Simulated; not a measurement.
# The vacancy V_B in BP (F-43m) at charge 0

How does the lattice of BP (F-43m) respond to V_B at charge 0, and which states lie at the filling edge? The model is a cell of 36 host atoms with 1 B taken out.

Main program and level: unnamed code; plane-wave PAW DFT, r2SCAN; relaxation and single points of a defect supercell.

## (1) Set-up

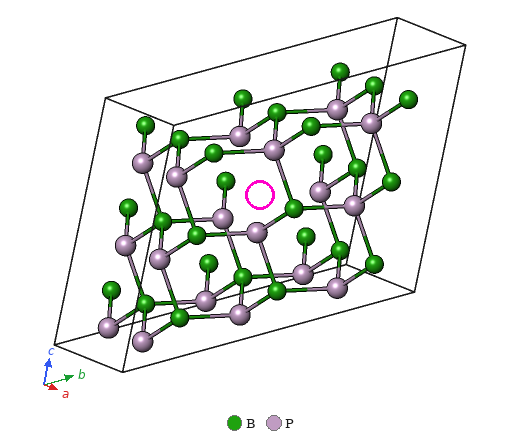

The starting structure, seen slightly off an axis (boron green, phosphorus pink). A ring marks the centre wherever it is empty. Some periodic images of atoms are drawn too.

The cell holds 35 atoms: 17 B and 18 P. Its edges and angles: a = 6.415 Å, b = 9.623 Å, c = 9.623 Å, α = 60.0°, β = 60.0°, γ = 60.0°. It derives from BP (space group F-43m). Nearest the centre at fractional (0.500, 0.333, 0.667): P4 at 1.96 Å, P22 at 1.96 Å, P6 at 1.96 Å, P10 at 1.96 Å, B9 at 3.21 Å, B11 at 3.21 Å, B32 at 3.21 Å, B5 at 3.21 Å.

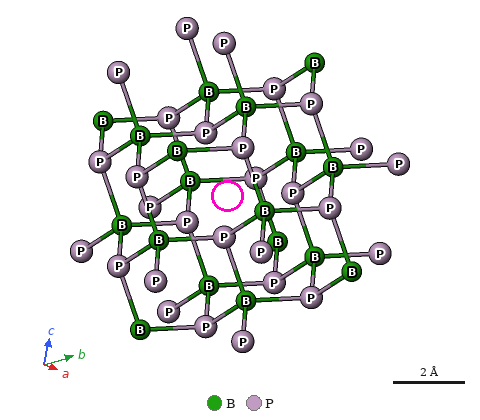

The atoms within 5 Å of the centre. A ring marks the centre wherever it is empty.

Coordinates:

```xyz
35
Lattice="0.0000 4.5364 4.5364 6.8046 0.0000 6.8046 6.8046 6.8046 0.0000" Properties=species:S:1:pos:R:3 pbc="T T T"
B     0.0000    0.0000    0.0000
P     3.4023    3.4023    3.4023
B     2.2682    2.2682    0.0000
P     5.6705    5.6705    3.4023
B     4.5364    4.5364    0.0000
P     7.9386    7.9386    3.4023
B     2.2682    0.0000    2.2682
P     5.6705    3.4023    5.6705
B     4.5364    2.2682    2.2682
P     7.9386    5.6705    5.6705
B     6.8046    4.5364    2.2682
P    10.2068    7.9386    5.6705
B     4.5364    0.0000    4.5364
P     7.9386    3.4023    7.9386
B     6.8046    2.2682    4.5364
P    10.2068    5.6705    7.9386
B     9.0727    4.5364    4.5364
P    12.4750    7.9386    7.9386
B     0.0000    2.2682    2.2682
P     3.4023    5.6705    5.6705
B     2.2682    4.5364    2.2682
P     5.6705    7.9386    5.6705
B     4.5364    6.8046    2.2682
P     7.9386   10.2068    5.6705
B     2.2682    2.2682    4.5364
P     5.6705    5.6705    7.9386
B     4.5364    4.5364    4.5364
P     7.9386    7.9386    7.9386
P    10.2068   10.2068    7.9386
B     4.5364    2.2682    6.8046
P     7.9386    5.6705   10.2068
B     6.8046    4.5364    6.8046
P    10.2068    7.9386   10.2068
B     9.0727    6.8046    6.8046
P    12.4750   10.2068   10.2068
```

The host's dielectric constants go in as inputs: 9.31 for the electrons alone, 9.42 with the ions, computed on the host (DFPT, PBEsol, on the r2SCAN cell), and a cell off the functional's own equilibrium shifts the ionic part.

The cell's shortest repeat is 6.4 Å.

The run is spin-polarised, with the moment locked to 3 μB.

## (2) Relaxation, r2SCAN

Each atom starts 0.05 Å or so off its site in a random direction: a symmetric start keeps its symmetry, and would miss off-centre moves and Jahn–Teller distortions. Forces are taken at one point at (¼, ¼, ¼). The moment is locked at 3 μB to get this spin state; other moments, where tried, are runs of their own.

File q0_M3.relax/input.yaml:

```yaml
crystal:
  lattice:
    - [0.0, 2.26818541, 2.26818541]
    - [2.26818541, 0.0, 2.26818541]
    - [2.26818541, 2.26818541, 0.0]
  atoms:
    - { symbol: B, position: [0.0, 0.0, 0.0] }
    - { symbol: P, position: [0.75, 0.75, 0.75] }
  supercell: [2, 3, 3]
  defects: [{ vacancy: 28 }]
basis:
  ecutwfc: 500
  xc_grid: 2
hamiltonian:
  xc: r2scan
  pseudopotentials: { kind: paw, paw: { folder: soft_1 } }
kpoints:
  mp_grid: { grid: [1, 1, 1], shift: [0.25, 0.25, 0.25] }
magnetization:
  spin_polarized: true
  initial_magnetization: 3
  spin_locking: { lock_magnetization: hard }
scf:
  occupations: { method: fixed }
  max_iter: 60
output:
  forces: true
  charged_corrections: { epsilon: 9.31, static_epsilon: 9.42 }
relax:
  f_tol: 0.02
  max_steps: 80
  random_displacement: { amplitude: 0.05, seed: 4730 }
checkpoint:
  write: "../q0_M3.relax.run"
  compress: false
  write_wavefunctions: true
  write_every: 100000
```

On the command line:

```console
$ dft run input.yaml --threads 8 --pin off --max-ram 15073MiB --backend cpu --events-out ev --progress --plain --runs-dir out
```

Numbers of over 12 decimals in the logs are rounded to 6 here.

The program printed:

```text
[... repeated set-up lines and file paths are left out, and long positions are rounded to six places ...]
Warning: This run holds its total moment fixed (magnetization.spin_locking.lock_magnetization: hard) and mixes its density by anderson or broyden (scf.mixing.algorithm, typed or taken by auto). [...]
Engine: dft, x86_64-unknown-linux-gnu
Pseudopotentials: kind: paw
Pseudopotential: B, paw, valence charge 3, recommended cutoff 500 eV (meta_gga), soft_1/B.paw
Pseudopotential: P, paw, valence charge 5, recommended cutoff 500 eV (meta_gga), soft_1/P.paw
Functional definition: r2SCAN
  parameter k0 = 0.174
  parameter k1 = 0.065
  parameter a1 = 4.9479
  exchange = r2scan_x(k0 = k0, k1 = k1, a1 = a1)
  correlation = r2scan_c
Crystal: 35 atoms, lattice volume = 420.086 Å³
Basis set: ecut = 500 eV, 10687 PW (Γ), exchange–correlation on 96×144×144 points (8 copies of the dense FFT grid, shifted against one another)
Bands: 107, of which v1, the nominal top of the filled ones, is band 71 counted from 1 (70 counted from 0)
Symmetry: 1 space group operations
k-points: 1
Non-local potential: B, projectors of the file, l = 0: 2, l = 1: 2, l = 2: 1
Non-local potential: P, projectors of the file, l = 0: 2, l = 1: 2, l = 2: 1
PAW form: soft (Blöchl's): semilocal exchange-correlation on the pseudo side does not see the compensation charge
PAW frozen core: B, regenerated for the run's functional (the file was generated under x = pbe(κ = 0.804, μ = 0.219515), c = pbe(β = 0.066725))
PAW frozen core: P, regenerated for the run's functional (the file was generated under x = pbe(κ = 0.804, μ = 0.219515), c = pbe(β = 0.066725))
PAW one-centre angular grid: B, 302 points (default); XC on 223 of its mesh's 2233 points in the sphere
PAW one-centre angular grid: P, 302 points (default); XC on 160 Gauss nodes
Initial density: superposition of atomic densities (chi_scale 0.1, normalization cell)
Starting moments: Σ|m| = 3 μB on 35 of 35 sites
Initial wavefunctions: pseudopotential atomic-orbital guess
Functional: x = r2scan, c = r2scan; τ floored in thin density (d = 2e-4 eV/Å³)
SCF iter   1: F=—  HF=-16343.756335 eV  |F-HF|=—  |Δ(HF+E_count)|=         —  Δρ=4.30e-2 (↑4.14e-2 ↓4.30e-2)  dr2=3.20e1  dr2_τ=9.17e-1  dr2_m=2.45e-1  M=3.000 μB ∫|m|=3.006 μB  β_m=1.20  ethr=3.10e-3  ⟨swp⟩=6.0  Hψ=811  notcnv=0  defer=66
preconditioner: auto → Resta (q_TF=auto, 2.274 Å⁻¹)  ε∞=4.5  [insulator: Δε(μ)=1.156 eV  Ē_g=11.482 eV  n_scr=82 (ndim 8)  ℏωp=21.5 eV  f_vac=0.000  ε∞_Penn≈4.5]
spin=Collinear: Resta preconditioning applied to the charge; magnetization (m = ρ↑ − ρ↓) channel mixes plain (no charge-response kernel on spin).
SCF iter   2: F=—  HF=-16340.114598 eV  |F-HF|=—  |Δ(HF+E_count)|=    3.64e0  Δρ=2.87e-2 (↑2.86e-2 ↓2.87e-2)  dr2=1.42e1  dr2_τ=2.98e-2  dr2_m=3.41e-3  M=3.000 μB ∫|m|=3.110 μB  β_m=1.20  ethr=3.10e-3  ⟨swp⟩=3.0  Hψ=357  notcnv=0  defer=69  κ⁻¹=1.0e0(r=1)
SCF iter   3: F=—  HF=-16337.965661 eV  |F-HF|=—  |Δ(HF+E_count)|=    2.15e0  Δρ=1.07e-2 (↑1.04e-2 ↓1.07e-2)  dr2=1.68e0  dr2_τ=6.84e-3  dr2_m=3.72e-3  M=3.000 μB ∫|m|=3.181 μB  β_m=1.20  ethr=3.10e-3  ⟨swp⟩=2.0  Hψ=341  notcnv=0  defer=67  κ⁻¹=7.3e-2(r=2)
SCF iter   4: F=—  HF=-16337.942875 eV  |F-HF|=—  |Δ(HF+E_count)|=   2.28e-2  Δρ=5.30e-3 (↑5.24e-3 ↓5.30e-3)  dr2=4.92e-1  dr2_τ=1.43e-3  dr2_m=5.42e-4  M=3.000 μB ∫|m|=3.154 μB  β_m=1.20  ethr=1.19e-3  ⟨swp⟩=3.0  Hψ=307  notcnv=0  defer=69  κ⁻¹=7.7e-3(r=3)
SCF iter   5: F=—  HF=-16337.925867 eV  |F-HF|=—  |Δ(HF+E_count)|=   1.70e-2  Δρ=1.12e-3 (↑1.12e-3 ↓1.07e-3)  dr2=1.32e-2  dr2_τ=2.25e-4  dr2_m=1.20e-3  M=3.000 μB ∫|m|=3.123 μB  β_m=1.20  ethr=3.49e-4  ⟨swp⟩=3.0  Hψ=289  notcnv=0  defer=69  κ⁻¹=7.0e-4(r=4)
SCF iter   6: F=—  HF=-16337.933184 eV  |F-HF|=—  |Δ(HF+E_count)|=   7.32e-3  Δρ=7.35e-4 (↑7.35e-4 ↓7.20e-4)  dr2=6.27e-3  dr2_τ=1.28e-4  dr2_m=3.68e-5  M=3.000 μB ∫|m|=3.134 μB  β_m=1.20  ethr=9.34e-6  ⟨swp⟩=3.0  Hψ=287  notcnv=0  defer=69  κ⁻¹=1.6e-4(r=5)
SCF iter   7: F=—  HF=-16337.934901 eV  |F-HF|=—  |Δ(HF+E_count)|=   1.72e-3  Δρ=3.90e-4 (↑3.73e-4 ↓3.90e-4)  dr2=1.21e-3  dr2_τ=3.21e-5  dr2_m=3.08e-5  M=3.000 μB ∫|m|=3.136 μB  β_m=1.20  ethr=4.44e-6  ⟨swp⟩=3.0  Hψ=379  notcnv=0  defer=69  κ⁻¹=6.1e-5(r=6)
SCF iter   8: F=—  HF=-16337.935790 eV  |F-HF|=—  |Δ(HF+E_count)|=   8.89e-4  Δρ=1.56e-4 (↑1.43e-4 ↓1.56e-4)  dr2=2.37e-4  dr2_τ=3.38e-6  dr2_m=4.14e-6  M=3.000 μB ∫|m|=3.133 μB  β_m=1.20  ethr=8.55e-7  ⟨swp⟩=2.5  Hψ=326  notcnv=0  defer=69  κ⁻¹=5.2e-6(r=7)
SCF iter   9: F=—  HF=-16337.935906 eV  |F-HF|=—  |Δ(HF+E_count)|=   1.16e-4  Δρ=5.85e-5 (↑5.85e-5 ↓5.50e-5)  dr2=3.59e-5  dr2_τ=3.95e-7  dr2_m=5.62e-7  M=3.000 μB ∫|m|=3.133 μB  β_m=1.20  ethr=1.68e-7  ⟨swp⟩=2.0  Hψ=271  notcnv=0  defer=69  κ⁻¹=1.7e-6(r=8)
SCF iter  10: F=—  HF=-16337.935923 eV  |F-HF|=—  |Δ(HF+E_count)|=   1.73e-5  Δρ=1.41e-5 (↑1.41e-5 ↓1.35e-5)  dr2=2.06e-6  dr2_τ=8.23e-8  dr2_m=1.19e-7  M=3.000 μB ∫|m|=3.133 μB  β_m=1.20  ethr=7.09e-9  ⟨swp⟩=5.0  Hψ=671  notcnv=0  κ⁻¹=4.0e-7(r=8)
SCF iter  11: F=-16337.935923 eV  HF=-16337.935924 eV  |F-HF|=2.89e-7  |Δ(HF+E_count)|=   3.50e-7  Δρ=8.59e-6 (↑8.15e-6 ↓8.59e-6)  dr2=8.38e-7  dr2_τ=4.25e-8  dr2_m=8.86e-9  M=3.000 μB ∫|m|=3.133 μB  ethr=1.46e-9  ⟨swp⟩=4.0  Hψ=508  notcnv=0
SCF 1 converged in 11 iterations: F = -16337.935923 eV  dr2 = 8.38e-7
  greatest PAW one-centre occupation: 0.799 electrons in one spin orbital (limit 2), on the P atom at site 3 (counted from 0), in its partial waves of l = 0
relax step   1: F+E_penalty+E_count = -16337.93592335 eV  Δ(F+E_penalty+E_count) = +0.000e0 eV  max|allowed force component| = 1.793e0 eV/Å  Δτ_max = 0.0000 Å  (11 SCF iters, dr2 threshold 1.00e-5 eV, accepted)
[... the SCF cycles and remarks between the steps are left out from here to the last step ...]
relax step   2: F+E_penalty+E_count = -16338.68079009 eV  Δ(F+E_penalty+E_count) = -7.449e-1 eV  max|allowed force component| = 8.480e-1 eV/Å  Δτ_max = 0.0677 Å  (7 SCF iters, dr2 threshold 1.00e-4 eV, accepted)
relax step   3: F+E_penalty+E_count = -16338.92554585 eV  Δ(F+E_penalty+E_count) = -2.448e-1 eV  max|allowed force component| = 1.392e-1 eV/Å  Δτ_max = 0.0469 Å  (6 SCF iters, dr2 threshold 4.49e-5 eV, accepted)
relax step   4: F+E_penalty+E_count = -16338.90220346 eV  Δ(F+E_penalty+E_count) = +2.334e-2 eV  max|allowed force component| = 3.049e-1 eV/Å  Δτ_max = 0.0202 Å  (7 SCF iters, dr2 threshold 1.21e-6 eV, rejected (line search))
[...]
SCF 5 converged in 8 iterations: F = -16338.931298 eV  dr2 = 2.24e-8
relax step   5: F+E_penalty+E_count = -16338.93129819 eV  Δ(F+E_penalty+E_count) = -5.752e-3 eV  max|allowed force component| = 8.006e-3 eV/Å  Δτ_max = 0.0086 Å  (8 SCF iters, accepted)
NSCF: frozen V_eff on 1 k-points
the band table was solved once a step of the walk had ended and its energy, with any forces and stress, was formed, with the checks that follow a solve (1373 applications of the Hamiltonian). They found nothing against the state; [...]
iter 1 solved again at ethr=1.59e-11 eV; its pass at ethr=3.10e-3 eV (dr2=2.24e-8 eV) is discarded
SCF iter   1: F=—  HF=-16338.931298 eV  |F-HF|=—  |Δ(HF+E_count)|=         —  Δρ=1.32e-6 (↑1.32e-6 ↓1.26e-6)  dr2=2.24e-8  dr2_τ=2.73e-10  dr2_m=1.04e-9  M=3.000 μB ∫|m|=3.140 μB  β_m=1.20  ethr=1.59e-11  ⟨swp⟩=1.0  Hψ=602  notcnv=0
SCF iter   2: F=-16338.931298 eV  HF=-16338.931298 eV  |F-HF|=8.86e-9  |Δ(HF+E_count)|=   1.24e-8  Δρ=9.33e-7 (↑9.33e-7 ↓9.23e-7)  dr2=1.30e-8  dr2_τ=4.90e-11  dr2_m=5.02e-11  M=3.000 μB ∫|m|=3.140 μB  ethr=1.59e-11  ⟨swp⟩=3.0  Hψ=478  notcnv=0
SCF 6 converged in 2 iterations: F = -16338.931298 eV  dr2 = 1.30e-8
NSCF: frozen V_eff on 1 k-points
the band table was solved once a step of the walk had ended and its energy, with any forces and stress, was formed, with the checks that follow a solve (888 applications of the Hamiltonian). They found nothing against the state; [...]
SCF converged after 2 iterations
Stability not checked: this state was not tested for a lower state beside it, because the mixer in use, unlike msr1, does not test its closes by its own steps (another_mixer; see scf.mixing.algorithm and scf.lower_state_search)
Magnetization: 3.0000 μB (72.0000 up, 69.0000 down)
Absolute magnetization: 3.1422 μB (∫|ρ↑−ρ↓|, with the PAW one-centre terms)
Spin contamination: 0.0161 ħ² per cell (⟨S²⟩ above its minimum at these occupations)
Per-site moments (μB) at R_I (Å): [(-0.00226804, 0.804355), (0.051524, 0.804625), (-0.00338114, 0.805282), [... 32 left out ...]
Free energy (F): -16338.931298 eV
Harris-Foulkes:  -16338.931298 eV  (|F-HF|=8.86e-9)
Internal energy: -16338.931298 eV  (E = F + TS)
E sigma→0 (E₀):  -16338.931298 eV
Fermi energy:    9.385881 (↑ 9.385881, ↓ 8.249606) eV
--- Per-component energies (eV) ---
  E_band       = 307.082873
  E_kinetic    = 2116.433724
  E_local      = -1155.428351  (includes V_loc(G=0)·N_el)
  E_nonlocal   = 692.602110
  E_hartree    = 331.397748
  E_xc         = -1790.846072
  E_vxc        = -1914.470554  (∫ρ·V_xc dr)
  E_paw        = -11541.857879  (= ΣΔE_a)
  E_vpaw       = -181.766447  (= ΣTr[D̂ρ^β])
  E_aug_tail   = 0.000005  (compensation charges beyond the density's cutoff)
  E_vtau       = 86.916826  (kinetic-family band-sum trace: ∫τ·v_τ [+ j·A + Jᵃ·Aᵃ] dr)
  E_ewald      = -4989.283904
  E_core_change = -1.948678  (= ΣΔE_core)
  E_smearing   = -0.000000  (= −TS)
  E_closure    = -0.000000  (closes the sum)
  Σ components = -16338.931298   (vs F -16338.931298, Δ=0.00e0)
--- Forces (eV/Å), atoms counted from 1 ---
  atom   1  B      0.00106738    -0.00035202     0.00514678
  atom   2  P      0.00242095    -0.00233327     0.00155567
  atom   3  B      0.00508416     0.00251813     0.00000092
  atom   4  P     -0.00287505    -0.00364045    -0.00145043
  atom   5  B      0.00217490     0.00157077     0.00017848
  atom   6  P     -0.00465201    -0.00518601    -0.00053887
  atom   7  B      0.00190271    -0.00018130     0.00124518
  atom   8  P     -0.00408453    -0.00196170    -0.00517742
  atom   9  B      0.00110413    -0.00183423     0.00056948
  atom  10  P      0.00192689     0.00126593     0.00131062
  atom  11  B      0.00099598    -0.00277803     0.00427434
  atom  12  P      0.00787962    -0.00002154     0.00252833
  atom  13  B     -0.00358557    -0.00160305     0.00172855
  atom  14  P     -0.00547464     0.00301375    -0.00113011
  atom  15  B     -0.00305209    -0.00000811    -0.00106559
  atom  16  P      0.00206342     0.00398998    -0.00224036
  atom  17  B     -0.00325943    -0.00092213    -0.00340063
  atom  18  P     -0.00672552    -0.00092822    -0.00475265
  atom  19  B      0.00233171     0.00095067     0.00267246
  atom  20  P     -0.00118686    -0.00424060    -0.00035599
  atom  21  B      0.00287083     0.00424837     0.00252533
  atom  22  P     -0.00197454     0.00270458    -0.00379564
  atom  23  B      0.00025468    -0.00081086     0.00320599
  atom  24  P      0.00064428     0.00012465     0.00033544
  atom  25  B      0.00042475     0.00139102     0.00122328
  atom  26  P     -0.00496990     0.00085359     0.00521623
  atom  27  B      0.00658273     0.00293251     0.00033267
  atom  28  P      0.00411751     0.00130739     0.00277659
  atom  29  P      0.00458672    -0.00300780     0.00064202
  atom  30  B     -0.00416856     0.00285354    -0.00282122
  atom  31  P     -0.00177645    -0.00186615    -0.00427057
  atom  32  B      0.00085496    -0.00120509     0.00447141
  atom  33  P     -0.00000543     0.00172752    -0.00423860
  atom  34  B     -0.00089389     0.00199054    -0.00392559
  atom  35  P     -0.00495300     0.00416303     0.00052682
  max |Σ_I F_I| component: 4.73e-3 eV/Å
--- Band table (eV) ---
  k-point 0 ↑: bands = ["-7.0821", "-5.5120", "-5.2973", "-5.2070", [... 99 left out ...] "14.9101", "15.0109", "15.0784", "15.1066"]
  k-point 0 ↓: bands = ["-6.9939", "-5.4184", "-5.2069", "-5.1494", [... 99 left out ...] "15.0911", "15.1161", "15.2062", "15.2173"]
--- Relaxed structure (5 steps of the walk, 4 accepted, 0 SCFs on fresh bases) ---
  F+E_penalty+E_count = -16338.93129819 eV   max|allowed force component| = 8.006e-3 eV/Å
  atoms:
    - { symbol: B, position: [-0.004034, 0.001203, 0.001986] }
    - { symbol: P, position: [0.371662, 0.249888, 0.251969] }
    - { symbol: B, position: [-0.004161, 0.001371, 0.335307] }
    - { symbol: P, position: [0.373399, 0.248748, 0.582708] }
    - { symbol: B, position: [-0.005897, 0.001864, 0.668848] }
    - { symbol: P, position: [0.371387, 0.247097, 0.923978] }
    - { symbol: B, position: [-0.002216, 0.334146, 0.001389] }
    - { symbol: P, position: [0.373361, 0.583605, 0.250175] }
    - { symbol: B, position: [-0.005823, 0.334894, 0.335829] }
    - { symbol: P, position: [0.371380, 0.589877, 0.581113] }
    - { symbol: B, position: [-0.005750, 0.335349, 0.669415] }
    - { symbol: P, position: [0.373825, 0.582720, 0.916669] }
    - { symbol: B, position: [-0.002858, 0.667490, 0.001522] }
    - { symbol: P, position: [0.372407, 0.917110, 0.251093] }
    - { symbol: B, position: [-0.003984, 0.667992, 0.335249] }
    - { symbol: P, position: [0.371602, 0.918035, 0.583829] }
    - { symbol: B, position: [-0.002232, 0.667425, 0.668161] }
    - { symbol: P, position: [0.373298, 0.916276, 0.917545] }
    - { symbol: B, position: [0.497242, -1.3624578748538951e-5, 0.001860] }
    - { symbol: P, position: [0.873225, 0.249827, 0.251466] }
    - { symbol: B, position: [0.495441, 0.001634, 0.335568] }
    - { symbol: P, position: [0.873928, 0.250340, 0.584273] }
    - { symbol: B, position: [0.496749, 0.001465, 0.669135] }
    - { symbol: P, position: [0.873939, 0.249370, 0.917927] }
    - { symbol: B, position: [0.496000, 0.334531, 0.001258] }
    - { symbol: P, position: [0.873528, 0.583481, 0.250194] }
    - { symbol: B, position: [0.496818, 0.335159, 0.335388] }
    - { symbol: P, position: [0.873939, 0.583895, 0.583406] }
    - { symbol: P, position: [0.874192, 0.583001, 0.917011] }
    - { symbol: B, position: [0.496544, 0.667563, 0.001448] }
    - { symbol: P, position: [0.873248, 0.916644, 0.250625] }
    - { symbol: B, position: [0.497241, 0.667839, 0.334016] }
    - { symbol: P, position: [0.873179, 0.917503, 0.583775] }
    - { symbol: B, position: [0.495992, 0.667310, 0.668457] }
    - { symbol: P, position: [0.873521, 0.916171, 0.917451] }
```

Run time: 15 s. Hardware: 8 threads of Intel Xeon 6975P-C (Granite Rapids), shared host; peak memory 1.2 GiB.

Step by step:

| step | energy less that of the first step (eV) | largest force component (eV/Å) |
| --- | --- | --- |
| 1 | 0.0000 | 1.7934 |
| 2 | -0.7449 | 0.8480 |
| 3 | -0.9896 | 0.1392 |
| 4 | -0.9663 | 0.3049 |
| 5 | -0.9954 | 0.0080 |

Relaxation step 4 was tried and not accepted.

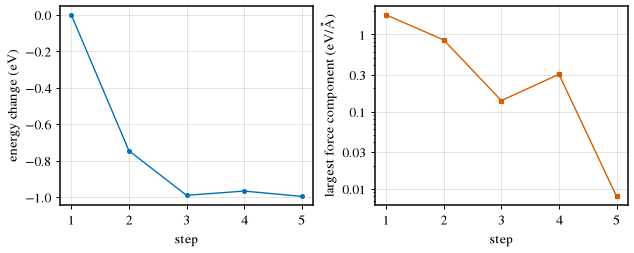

Energy and largest force along the relaxation.

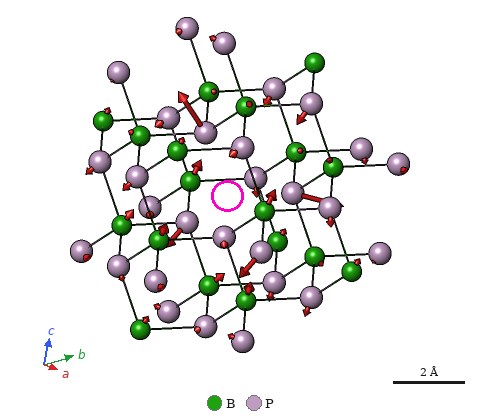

Displacements in the relaxation from the typed sites near the centre, exaggerated, the mean shift taken out; the longest in the cell stands for 0.05 Å. A ring marks the centre wherever it is empty.

The atoms that moved most (Å, from the sites as typed, ahead of the random displacement, the mean shift of all atoms taken out):

| atom | dx | dy | dz | length |
| --- | --- | --- | --- | --- |
| P6 | 0.016 | 0.037 | -0.028 | 0.049 |
| P10 | 0.016 | -0.028 | 0.036 | 0.048 |
| P4 | -0.027 | -0.008 | -0.008 | 0.029 |
| B11 | 0.019 | -0.004 | -0.004 | 0.019 |
| P12 | -0.018 | -0.001 | -0.001 | 0.018 |
| B5 | 0.014 | -0.008 | -0.006 | 0.017 |
| B9 | 0.014 | -0.006 | -0.008 | 0.017 |
| B23 | 0.013 | 0.006 | 0.003 | 0.015 |

The relaxed structure:

```xyz
35
Lattice="0.0000 4.5364 4.5364 6.8046 0.0000 6.8046 6.8046 6.8046 0.0000" Properties=species:S:1:pos:R:3 pbc="T T T"
B     0.0217   -0.0048   -0.0101
P     3.4149    3.4005    3.3864
B     2.2909    2.2627   -0.0095
P     5.6577    5.6589    3.3865
B     4.5639    4.5245   -0.0141
P     7.9686    7.9720    3.3661
B     2.2832   -0.0006    2.2637
P     5.6735    3.3960    5.6649
B     4.5640    2.2588    2.2524
P     7.9681    5.6389    5.6986
B     6.8370    4.5290    2.2558
P    10.2027    7.9333    5.6610
B     4.5523   -0.0026    4.5290
P     7.9491    3.3980    7.9299
B     6.8266    2.2632    4.5273
P    10.2195    5.6584    7.9325
B     9.0881    4.5364    4.5314
P    12.4783    7.9369    7.9283
B     0.0126    2.2683    2.2556
P     3.4111    5.6724    5.6612
B     2.2945    4.5309    2.2586
P     5.6792    7.9402    5.6679
B     4.5631    6.8066    2.2634
P     7.9429   10.2106    5.6614
B     2.2849    2.2586    4.5264
P     5.6728    5.6651    7.9330
B     4.5628    4.5359    4.5344
P     7.9430    7.9343    7.9377
P    10.2069   10.2055    7.9327
B     4.5523    2.2624    6.7950
P     7.9427    5.6668   10.1987
B     6.8172    4.5285    6.8000
P    10.2155    7.9334   10.2043
B     9.0893    6.7986    6.7908
P    12.4770   10.2055   10.1968
```

The largest force component ends at 0.0080 eV/Å, within the tolerance of 0.02 eV/Å. The energy fell by 1.00 eV, counted from the randomly displaced start.

Neighbours of the ideal centre at the end:

| atom | distance (Å) |
| --- | --- |
| P22 | 1.959 |
| P4 | 1.987 |
| P10 | 2.016 |
| P6 | 2.022 |
| B9 | 3.177 |
| B5 | 3.180 |
| B27 | 3.189 |
| B23 | 3.192 |
| B11 | 3.194 |
| B34 | 3.210 |
| B32 | 3.210 |
| B25 | 3.213 |
| B19 | 3.217 |
| B17 | 3.219 |
| B7 | 3.221 |

(Part 1 of 2 ends here.)

[Logs are printed without paths, hosts, clocks, repeated set-up lines and the standing remarks that a program may print on its own settings, such as how far it seeks lower states.]

[Hosts, paths, dates, database ids (printed as entryN), source tags and the programs' standing remarks are cut or masked in the printed files.]

[A defect's name tells the site on which it was built; relaxed atoms can leave that site.]

[For some hosts the program warned that the k-mesh of the response run may be too coarse for force constants and the static dielectric constant; such warnings are not shown here.]
